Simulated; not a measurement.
**Geometry relaxation, with input and output: LuTi₂Ga₄ (part 1 of 2)**

The run: geometry relaxation of LuTi₂Ga₄ (7 atoms in the cell). Method and program: DFT PBEsol, scalar-relativistic, plane waves, PAW, no spin polarisation.

The structure derives from a Materials Project entry.

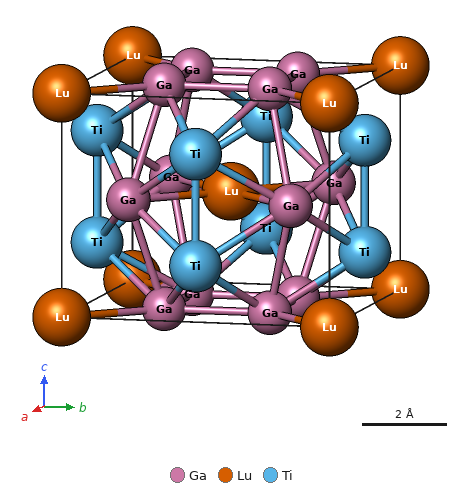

The input geometry (ball-and-stick view of the cell 2 times as large as that of the calculation, set on its symmetry axes, seen slightly off an axis). An atom can appear more than once, as a periodic image. Near neighbours in the periodic cell (some may lie outside the picture): Ga has 4 Ga at 2.63 to 2.90 Å, 1 Lu at 2.86 Å and 4 Ti at 2.77 Å; Lu has 4 Ga at 2.86 Å; Ti has 8 Ga at 2.77 Å and 2 Ti at 2.72 Å.

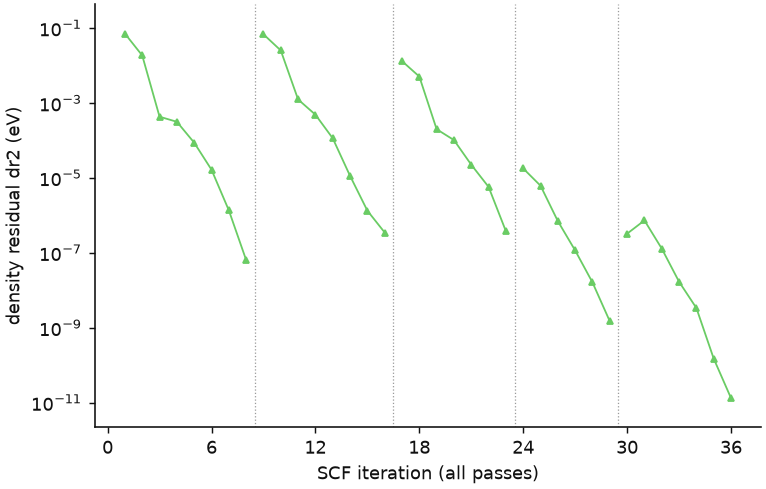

Convergence of the self-consistent field: density residual dr2 against the SCF iteration. The dotted lines part the SCF passes of the relaxation: geometry steps, rejected trials and re-solves on a re-selected basis. The 5 passes take 6 to 8 iterations each, 36 in all.

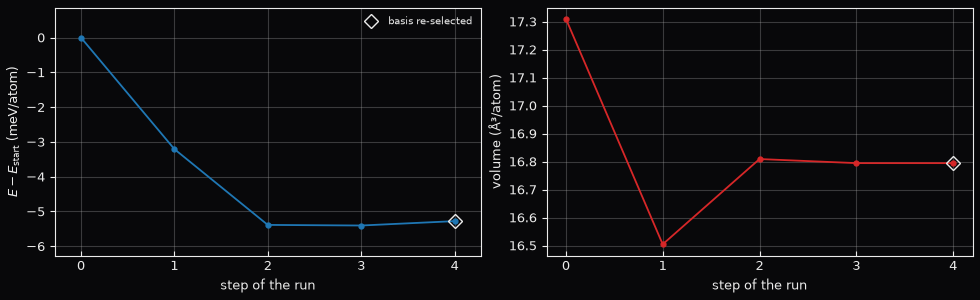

Progress of the relaxation, step by step (the first geometry is step 0 here and step 1 in the log).

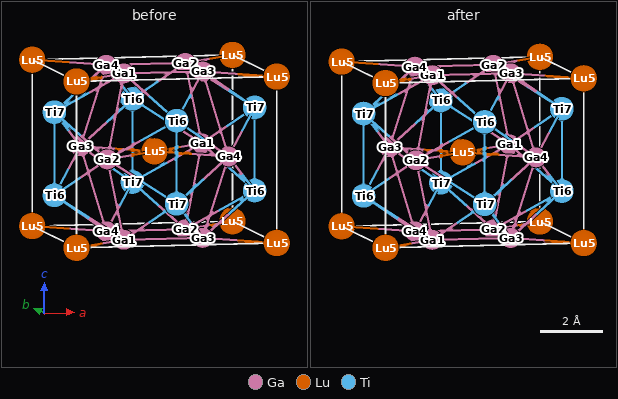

Before (left) and after (right) the relaxation, at one scale (ball-and-stick view of the cell 2 times as large as that of the calculation, set on its symmetry axes, seen slightly off an axis). The atoms keep their places relative to the cell (all moves are under 0.005 Å). Cell: a = b 6.671 → 6.605 Å (−1.0 %), c 5.445 → 5.390 Å (−1.0 %). Volume −3.0 %. Distances before and after: Ga1–Lu5 2.857 → 2.824 Å, Ga1–Ga2 2.899 → 2.867 Å, Ga1–Ti6 2.768 → 2.740 Å, Ti6–Ti7 2.723 → 2.695 Å. The space group stays I4/mmm (No. 139). The energy falls by 5.4 meV per atom in 3 geometry steps. The largest force component goes from 0.042 to 0.0041 eV/Å. The pressure goes from −3.14 to −0.02 GPa. A last SCF at the same geometry on a re-selected plane-wave basis shifts the energy by +0.1 meV per atom. (Atoms are counted from 1 in the order of the input.)

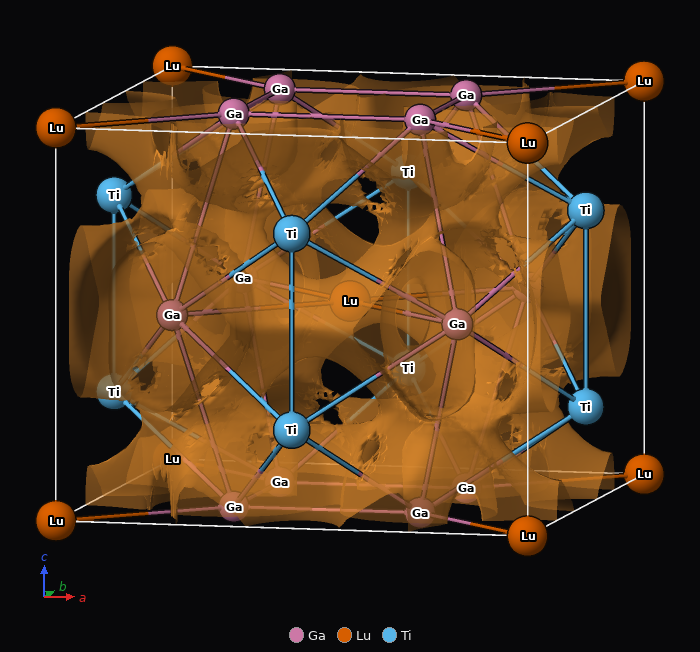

Isosurface of the electron localisation function at 0.4 (orange), seen slightly off an axis. Core shells and regions of very low density are left out. Sticks mark near contacts. The outline is the cell set on symmetry axes. The ELF exceeds this value in one network that runs through the whole crystal, counted in one cell of 14 atoms.  Values along the shortest contacts: Ga–Ga (2.61 Å): the ELF is about 0.50 at the midpoint (no localised pair between them). Ti–Ti (2.70 Å): the ELF is about 0.30 at the midpoint; no shared electron pair. The fields are those of the smooth PAW valence density.

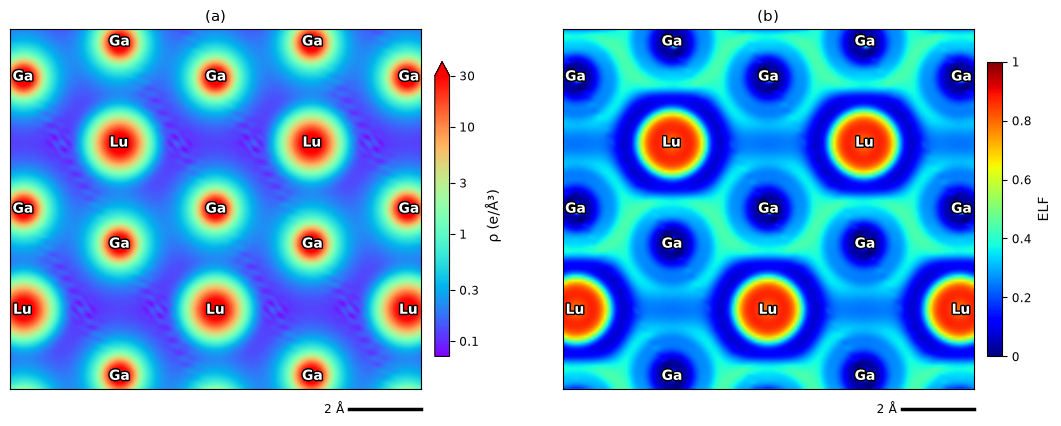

(a) valence electron density; (b) ELF on the (11̄0) plane of the conventional cell. Atoms in the plane: Ga and Lu. Lu–Ga (2.82 Å): ρ at the midpoint is about 0.22 e/Å³; the ELF is about 0.20 at the midpoint; no localised pair between them. Ga–Ga (2.87 Å): the density is about 0.23 e/Å³ at the midpoint; the ELF is about 0.45 at the midpoint (no shared electron pair). Away from the nuclei the density in this plane falls to 0.07 e/Å³ at its lowest. The strong features right at Lu lie inside the PAW spheres (semicore, d or f shells) and say nothing about bonding.

The input that produced these results follows, with the program's output.

**Input file**
```yaml
crystal:
  lattice:
    - [-3.33563503, 3.33563503, 2.72258201]
    - [3.33563503, -3.33563503, 2.72258201]
    - [3.33563503, 3.33563503, -2.72258201]
  atoms:
    - { symbol: Ga, position: [0.30277709, 0.30277709, 0.60555418] }
    - { symbol: Ga, position: [0.69722291, 0.69722291, 0.39444582] }
    - { symbol: Ga, position: [0.30277709, 0.69722291, 0.0] }
    - { symbol: Ga, position: [0.69722291, 0.30277709, 0.0] }
    - { symbol: Lu, position: [0.0, 0.0, 0.0] }
    - { symbol: Ti, position: [0.75, 0.25, 0.5] }
    - { symbol: Ti, position: [0.25, 0.75, 0.5] }
basis:
  ecutwfc: 420
kpoints:
  mp_grid: { grid: [8, 8, 8] }
hamiltonian:
  xc: pbesol
scf:
  occupations: { method: gaussian, width: 0.05 }
output:
  forces: true
  stress: true
  eigenvalues: true
  write_density: true
  write_potential: true
  elf: true
  volumetric_format: npy
relax:
  adjacent_minimum: "off"
  f_tol: 0.005
  max_steps: 80
  cell: { stress_tol: 0.05 }
```

Command:
```bash
dft run input.yaml --threads 8 --pin off --max-ram 14336MiB --backend cpu --events-out ev --progress --plain --runs-dir out
```

**What the program printed**
```
Engine: dft, aarch64-unknown-linux-gnu
Pseudopotentials: kind: paw
Pseudopotential: Ga, paw, valence charge 13, recommended cutoff 420 eV (normal), Ga.paw
Pseudopotential: Lu, paw, valence charge 25, recommended cutoff 420 eV (normal), Lu.paw
Pseudopotential: Ti, paw, valence charge 12, recommended cutoff 420 eV (normal), Ti.paw
Functional definition: PBEsol
  exchange = pbesol_x
  correlation = pbesol_c
Crystal: 7 atoms, lattice volume = 121.171 Å³
Basis set: ecut = 420 eV, 2369 PW (Γ), exchange–correlation on 80×80×80 points (8 copies of the dense FFT grid, shifted against one another)
Bands: 61, of which v1, the nominal top of the filled ones, is band 51 counted from 1 (50 counted from 0)
Symmetry: 16 space group operations
Space group: I4/mmm (ITA 139), of the structure as read, at distance tolerance 4.9e-5 Å
k-points: 59 of 512
Non-local potential: Ga, projectors of the file, l = 0: 2, l = 1: 2, l = 2: 3, l = 3: 1
Non-local potential: Lu, projectors of the file, l = 0: 3, l = 1: 2, l = 2: 2, l = 3: 3
Non-local potential: Ti, projectors of the file, l = 0: 3, l = 1: 2, l = 2: 3, l = 3: 1
PAW form: soft (Blöchl's): semilocal exchange-correlation on the pseudo side does not see the compensation charge
PAW frozen core: Ga, regenerated for the run's functional, and the local potential with it (the file was generated under x = pbe(κ = 0.804, μ = 0.2195149727645171), c = pbe(β = 0.06672455060314922))
PAW frozen core: Lu, regenerated for the run's functional, and the local potential with it (the file was generated under x = pbe(κ = 0.804, μ = 0.2195149727645171), c = pbe(β = 0.06672455060314922))
PAW frozen core: Ti, regenerated for the run's functional, and the local potential with it (the file was generated under x = pbe(κ = 0.804, μ = 0.2195149727645171), c = pbe(β = 0.06672455060314922))
PAW one-centre angular grid: Ga, 590 points (default); XC on 64 Gauss nodes
PAW one-centre angular grid: Lu, 590 points (default); XC on 64 Gauss nodes
PAW one-centre angular grid: Ti, 590 points (default); XC on 64 Gauss nodes
Initial density: superposition of atomic densities (neutral atoms: chi_scale 0, normalization atom), corrected by the library's trained network
Initial wavefunctions: pseudopotential atomic-orbital guess
Functional: x = pbesol(κ = 0.804, μ = 0.12345679012345678), c = pbesol(β = 0.046)
SCF iter   1: F=—  HF=-34536.040889 eV  |F-HF|=—  |Δ(HF+E_count)|=         —  Δρ=6.63e-3  dr2=7.10e-2  ethr=1.77e-3  ⟨swp⟩=6.9  Hψ=16369  notcnv=0  defer=13
preconditioner: auto → Kerker (q_TF=auto, 2.647 Å⁻¹)  [metal: Δε(μ)=0.013 eV  Ē_g=12.797 eV  σ=0.050 eV  W_gap=0.14  n_scr=34 (ndim 8)  ℏωp=30.7 eV  f_vac=0.000  D(μ)=7.30/eV (n_scr^D=70)]
SCF iter   2: F=—  HF=-34536.031906 eV  |F-HF|=—  |Δ(HF+E_count)|=   8.98e-3  Δρ=3.23e-3  dr2=1.85e-2  ethr=7.03e-5  ⟨swp⟩=2.4  Hψ=5804  notcnv=0  defer=153
SCF iter   3: F=—  HF=-34536.030493 eV  |F-HF|=—  |Δ(HF+E_count)|=   1.41e-3  Δρ=6.73e-4  dr2=4.29e-4  ethr=1.83e-5  ⟨swp⟩=2.0  Hψ=6016  notcnv=0  defer=153
SCF iter   4: F=—  HF=-34536.030383 eV  |F-HF|=—  |Δ(HF+E_count)|=   1.10e-4  Δρ=4.74e-4  dr2=3.14e-4  ethr=4.25e-7  ⟨swp⟩=3.0  Hψ=7449  notcnv=0  defer=153
SCF iter   5: F=—  HF=-34536.030243 eV  |F-HF|=—  |Δ(HF+E_count)|=   1.40e-4  Δρ=2.37e-4  dr2=8.69e-5  ethr=3.11e-7  ⟨swp⟩=2.2  Hψ=6313  notcnv=0  defer=153
SCF iter   6: F=—  HF=-34536.030223 eV  |F-HF|=—  |Δ(HF+E_count)|=   2.08e-5  Δρ=9.91e-5  dr2=1.65e-5  ethr=8.61e-8  ⟨swp⟩=2.0  Hψ=6110  notcnv=0  defer=153
SCF iter   7: F=—  HF=-34536.030219 eV  |F-HF|=—  |Δ(HF+E_count)|=   3.86e-6  Δρ=3.35e-5  dr2=1.36e-6  ethr=1.63e-8  ⟨swp⟩=2.0  Hψ=6378  notcnv=0  defer=153
SCF iter   8: F=-34536.030218 eV  HF=-34536.030218 eV  |F-HF|=3.42e-8  |Δ(HF+E_count)|=   8.54e-7  Δρ=7.25e-6  dr2=6.40e-8  ethr=9.90e-11  ⟨swp⟩=15.8  Hψ=39514  notcnv=0
SCF 1 converged in 8 iterations: F = -34536.030218 eV  dr2 = 6.40e-8
  greatest PAW one-centre occupation: 0.999 electrons in one spin orbital (limit 2), on the Ti atom at site 6 (counted from 0), in its partial waves of l = 0
relax step   1: F+E_penalty+E_count = -34536.03021790 eV  Δ(F+E_penalty+E_count) = +0.000e0 eV  max|allowed force component| = 4.246e-2 eV/Å  Δτ_max = 0.0000 Å  P = -3.142 GPa  Ω = 121.171 Å³  (8 SCF iters, dr2 threshold 1.00e-7 eV, accepted)
Crystal: 7 atoms, lattice volume = 115.530 Å³
Basis set: ecut = 420 eV, 2209 PW (Γ), exchange–correlation on 80×80×80 points (8 copies of the dense FFT grid, shifted against one another)
Initial density: handed on by an earlier stage of this run
Initial wavefunctions: those handed on with the density
iter 1 solved again at ethr=6.74e-5 eV; its pass at ethr=3.10e-3 eV (dr2=6.81e-2 eV) is discarded
SCF iter   1: F=—  HF=-34536.067596 eV  |F-HF|=—  |Δ(HF+E_count)|=         —  Δρ=4.74e-3  dr2=6.81e-2  ethr=6.74e-5  ⟨swp⟩=1.7  Hψ=20073  notcnv=0
preconditioner: auto → Kerker (q_TF=auto, 2.668 Å⁻¹)  [metal: Δε(μ)=0.016 eV  Ē_g=15.625 eV  σ=0.050 eV  W_gap=0.18  n_scr=34 (ndim 8)  ℏωp=33.7 eV  f_vac=0.000  D(μ)=5.43/eV (n_scr^D=46)]
SCF iter   2: F=—  HF=-34536.058141 eV  |F-HF|=—  |Δ(HF+E_count)|=   9.46e-3  Δρ=2.66e-3  dr2=2.52e-2  ethr=6.74e-5  ⟨swp⟩=2.0  Hψ=3999  notcnv=0
SCF iter   3: F=—  HF=-34536.053773 eV  |F-HF|=—  |Δ(HF+E_count)|=   4.37e-3  Δρ=9.30e-4  dr2=1.24e-3  ethr=2.49e-5  ⟨swp⟩=2.3  Hψ=5442  notcnv=0
SCF iter   4: F=—  HF=-34536.052985 eV  |F-HF|=—  |Δ(HF+E_count)|=   7.88e-4  Δρ=6.70e-4  dr2=4.86e-4  ethr=1.22e-6  ⟨swp⟩=3.0  Hψ=7830  notcnv=0
SCF iter   5: F=—  HF=-34536.052686 eV  |F-HF|=—  |Δ(HF+E_count)|=   2.99e-4  Δρ=3.04e-4  dr2=1.14e-4  ethr=4.81e-7  ⟨swp⟩=2.9  Hψ=7546  notcnv=0  defer=4
SCF iter   6: F=—  HF=-34536.052665 eV  |F-HF|=—  |Δ(HF+E_count)|=   2.16e-5  Δρ=7.28e-5  dr2=1.13e-5  ethr=1.13e-7  ⟨swp⟩=2.0  Hψ=6330  notcnv=0  defer=4
SCF iter   7: F=—  HF=-34536.052656 eV  |F-HF|=—  |Δ(HF+E_count)|=   8.50e-6  Δρ=3.25e-5  dr2=1.33e-6  ethr=1.12e-8  ⟨swp⟩=3.2  Hψ=8470  notcnv=0  defer=4
SCF iter   8: F=-34536.052655 eV  HF=-34536.052656 eV  |F-HF|=3.30e-7  |Δ(HF+E_count)|=   5.80e-7  Δρ=1.76e-5  dr2=3.47e-7  ethr=6.93e-10  ⟨swp⟩=16.8  Hψ=42424  notcnv=0
SCF 2 converged in 8 iterations: F = -34536.052655 eV  dr2 = 3.47e-7
relax step   2: F+E_penalty+E_count = -34536.05265522 eV  Δ(F+E_penalty+E_count) = -2.244e-2 eV  max|allowed force component| = 8.593e-2 eV/Å  Δτ_max = 0.0145 Å  P = +2.083 GPa  Ω = 115.530 Å³  energy of the carried Pulay correction = +1.388e-3 eV  (8 SCF iters, dr2 threshold 7.00e-7 eV, accepted)
Crystal: 7 atoms, lattice volume = 117.663 Å³
iter 1 solved again at ethr=1.35e-5 eV; its pass at ethr=3.10e-3 eV (dr2=1.37e-2 eV) is discarded
SCF iter   1: F=—  HF=-34536.070704 eV  |F-HF|=—  |Δ(HF+E_count)|=         —  Δρ=2.07e-3  dr2=1.31e-2  ethr=1.35e-5  ⟨swp⟩=2.5  Hψ=19794  notcnv=0
preconditioner: auto → Kerker (q_TF=auto, 2.660 Å⁻¹)  [metal: Δε(μ)=0.006 eV  Ē_g=15.690 eV  σ=0.050 eV  W_gap=0.06  n_scr=34 (ndim 8)  ℏωp=33.4 eV  f_vac=0.000  D(μ)=7.05/eV (n_scr^D=70)]
SCF iter   2: F=—  HF=-34536.068931 eV  |F-HF|=—  |Δ(HF+E_count)|=   1.77e-3  Δρ=1.20e-3  dr2=5.07e-3  ethr=1.30e-5  ⟨swp⟩=1.0  Hψ=3599  notcnv=0
SCF iter   3: F=—  HF=-34536.068111 eV  |F-HF|=—  |Δ(HF+E_count)|=   8.20e-4  Δρ=3.81e-4  dr2=1.99e-4  ethr=5.02e-6  ⟨swp⟩=2.0  Hψ=4695  notcnv=0
SCF iter   4: F=—  HF=-34536.067986 eV  |F-HF|=—  |Δ(HF+E_count)|=   1.25e-4  Δρ=3.21e-4  dr2=1.02e-4  ethr=1.97e-7  ⟨swp⟩=3.0  Hψ=7066  notcnv=0
SCF iter   5: F=—  HF=-34536.067929 eV  |F-HF|=—  |Δ(HF+E_count)|=   5.69e-5  Δρ=1.28e-4  dr2=2.24e-5  ethr=1.01e-7  ⟨swp⟩=2.0  Hψ=6164  notcnv=0
SCF iter   6: F=—  HF=-34536.067924 eV  |F-HF|=—  |Δ(HF+E_count)|=   5.14e-6  Δρ=8.35e-5  dr2=5.73e-6  ethr=2.22e-8  ⟨swp⟩=2.1  Hψ=6550  notcnv=0
SCF iter   7: F=-34536.067918 eV  HF=-34536.067919 eV  |F-HF|=6.70e-7  |Δ(HF+E_count)|=   5.24e-6  Δρ=1.87e-5  dr2=3.76e-7  ethr=6.93e-10  ⟨swp⟩=12.8  Hψ=40703  notcnv=0
SCF 3 converged in 7 iterations: F = -34536.067918 eV  dr2 = 3.76e-7
  Residual-converged pass: ⟨swp⟩=1.1  Hψ=3838  notcnv=0  max |occ|·‖R‖ = 7.1e-9 eV (tolerance 1.0e-8 eV)  dr2=3.76e-7  dr2_onsite=5.21e-7  max |Δocc| = 9.3e-11
relax step   3: F+E_penalty+E_count = -34536.06791812 eV  Δ(F+E_penalty+E_count) = -1.526e-2 eV  max|allowed force component| = 4.420e-3 eV/Å  Δτ_max = 0.0104 Å  P = -0.118 GPa  Ω = 117.663 Å³  energy of the carried Pulay correction = +8.554e-4 eV  (7 SCF iters, dr2 threshold 7.00e-7 eV, accepted)
Crystal: 7 atoms, lattice volume = 117.561 Å³
iter 1 solved again at ethr=1.61e-8 eV; its pass at ethr=3.10e-3 eV (dr2=1.63e-5 eV) is discarded
```

The PBEsol cell relaxation behind this (7 atoms in its input) took 26 s on 8 threads of Arm Neoverse V2, with a peak memory of 0.94 GiB. The host was shared, and the program was a development build.
